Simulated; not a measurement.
**A Fermi-surface study of BiSbPt$_{2}$ in space group P-6m2**

Input

```yaml
crystal:
  lattice:
    - [4.27592088, 0.0, 0.0]
    - [-2.13796044, 3.70305611, 0.0]
    - [0.0, 0.0, 5.55270289]
  atoms:
    - { symbol: Sb, position: [0.0, 0.0, 0.5] }
    - { symbol: Bi, position: [0.66666667, 0.33333333, 0.0] }
    - { symbol: Pt, position: [0.33333333, 0.66666667, 0.74501822] }
    - { symbol: Pt, position: [0.33333333, 0.66666667, 0.25498178] }
basis:
  ecutwfc: 420
kpoints:
  mp_grid: { grid: [12, 12, 8] }
hamiltonian:
  xc: pbesol
  pseudopotentials: { kind: paw }
scf:
  occupations: { method: gaussian, width: 0.05 }
output:
  forces: true
  eigenvalues: true
  eigenstates:
    nscf_kmesh: { grid: [30, 30, 20] }
    top_band: c6
    de_dk: true
    localisation: true
  stress: true
checkpoint:
  write: ck
  compress: false
  write_wavefunctions: false
  write_every: 100000
```

Command:

```sh
dft run input.yaml --threads 1 --pin off --max-ram 3072MiB --backend cpu --events-out ev --progress --plain --runs-dir out
```

The calculation used DFT PBEsol, scalar-relativistic, plane waves, PAW; levels and slopes on a dense k mesh at the converged density. No spin polarisation. k mesh for the levels: 30×30×20. Unrelaxed database geometry. The cell comes from a database of computed structures, not from a measurement.

Part 1: The sheets

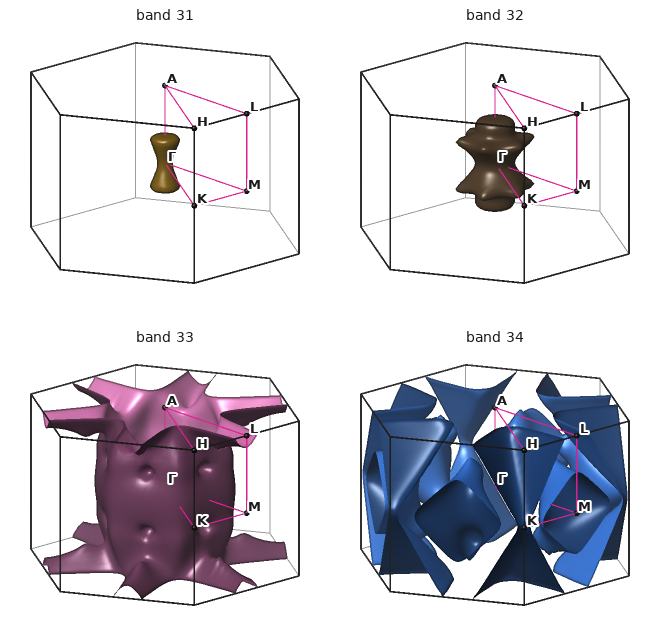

Fermi surface of this crystal. Each panel holds one band. The brighter face of a sheet looks towards empty states.

Q: Describe the Fermi surface sheet by sheet.

A: Four bands cross the Fermi level; this is a three-dimensional metal.

Band 31: one hole pocket centred at Γ (0.33 % of the zone).
Band 32: one hole pocket centred at Γ (2.3 % of the zone).
Band 33: a multiply connected open sheet, with filled and empty regions both running through the repeated zones in all directions (the band is filled at K, H and M and empty at Γ, A and L).
Band 34: three electron pockets centred at M (each 4.2 % of the zone) and two open electron tubes parallel to Γ–A.
A pocket cut by a face of the zone is counted once with the part on the opposite face.

Part 2: Weight on the atoms

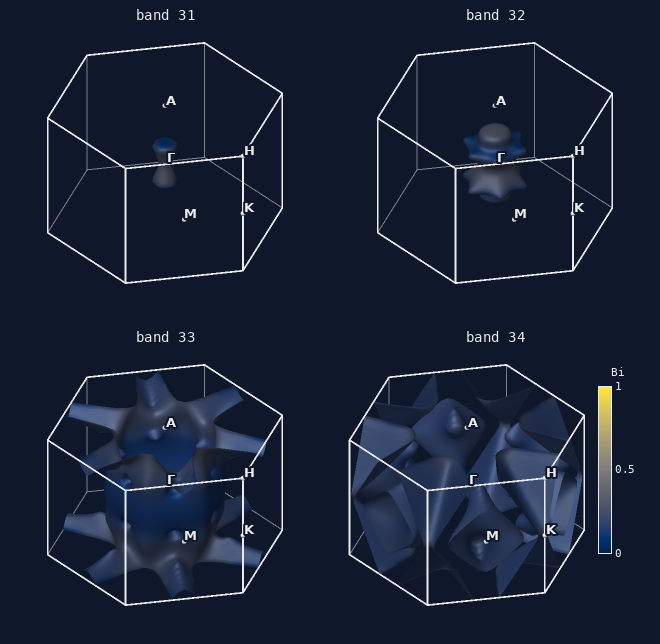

Fermi surface of this crystal, coloured by the weight of the states on Bi (Voronoi cells).

Q: How much Bi character do the sheets have, and what else?

A: Band 31: Pt (52 %), Sb (24 %) and Bi (24 %). Band 32: Pt (52 %), Sb (25 %) and Bi (23 %). Band 33: Pt (61 %), Sb (21 %) and Bi (18 %). Band 34: Pt (58 %), Sb (24 %) and Bi (18 %).

Part 3: Quantum oscillations

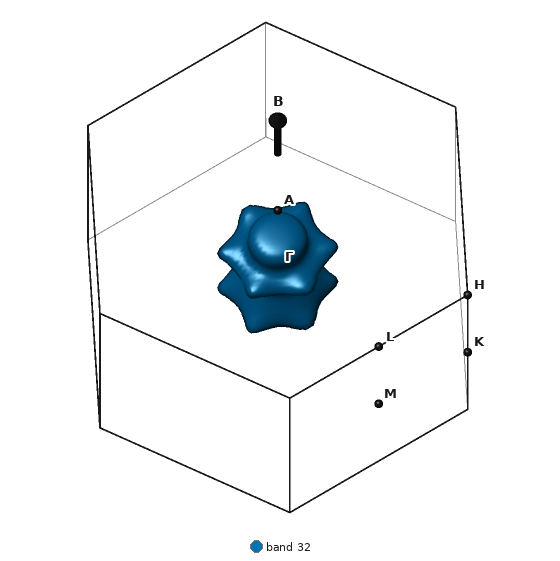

A band of this crystal with a closed pocket at the Fermi level (other bands may have more); the arrow B points along [001]. One band is drawn. The brighter face of a sheet looks towards empty states. Conventional cell: a = 4.28 Å, b = 4.28 Å, c = 5.55 Å, α = 90.00°, β = 90.00°, γ = 120.00°.

Q: Estimate the largest cross-section normal to [001], and the quantum-oscillation frequency for a field along [001], of the pocket of band 32 at Γ.

A: The hole pocket of band 32 at Γ: about 0.18 Å⁻², so F = ħA/2πe ≈ 1.8 kT; it holds 0.046 holes per cell.

Part 4: Cuts and bands

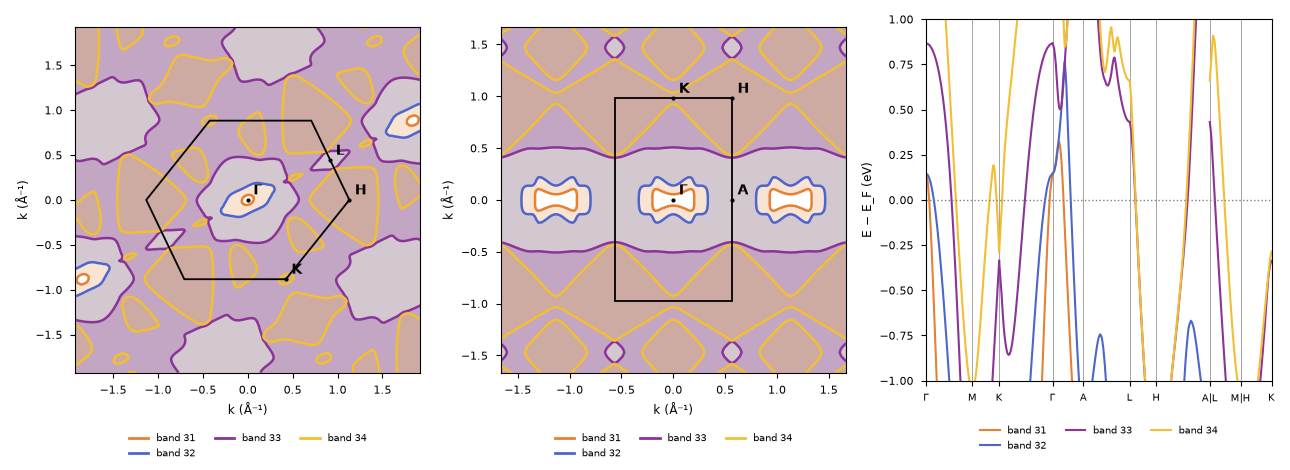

This crystal: cuts through the Fermi surface in the plane through Γ, H and L and the plane through Γ, A and K, filled states shaded, and the bands that cross the Fermi level.

Q: For each band, read its level at the labelled points (eV from the Fermi level).

A:
```json
{"band": "band 31", "Γ": "+0.14", "A": "below", "K": "below", "H": "below", "M": "below", "L": "below"}
{"band": "band 32", "Γ": "+0.14", "A": "below", "K": "below", "H": "below", "M": "below", "L": "below"}
{"band": "band 33", "Γ": "+0.87", "A": "above", "K": "−0.34", "H": "below", "M": "below", "L": "+0.43"}
{"band": "band 34", "Γ": "above", "A": "above", "K": "−0.29", "H": "below", "M": "below", "L": "+0.66"}
```

Negative values are filled states; "above" and "below" lie outside the plotted window.

Part 5: Speeds

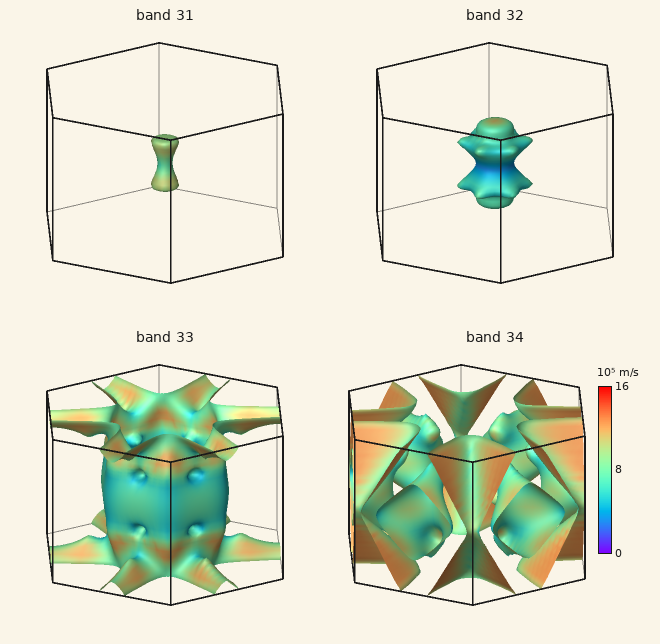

Fermi surface of this crystal, coloured by the Fermi speed.

Q: Give the range and mean of the Fermi speed for each band.

A: Band 31: 7.5 to 11 × 10⁵ m/s over most of the sheet, 9.6 × 10⁵ m/s on average over states. Band 32: 3.9 to 10 × 10⁵ m/s over most of the sheet, 6.0 × 10⁵ m/s on average over states. Band 33: 5.2 to 12 × 10⁵ m/s over most of the sheet, 8.0 × 10⁵ m/s on average over states. Band 34: 6.2 to 12 × 10⁵ m/s over most of the sheet, 9.1 × 10⁵ m/s on average over states.

Q: Which of these bands adds most to the density of states at the Fermi level?

A: Band 34, with 1.0 of 1.9 states/eV per cell.

Spin-orbit coupling is left out; with Sb, Bi and Pt it can split, shift or remove sheets. Necks and pockets thinner than about two mesh steps aren't resolved, so separate pockets may in truth be joined.

Time for the whole run: 7.1 min on 1 thread of Arm Neoverse V1, on a shared host, peak memory 1.6 GiB.
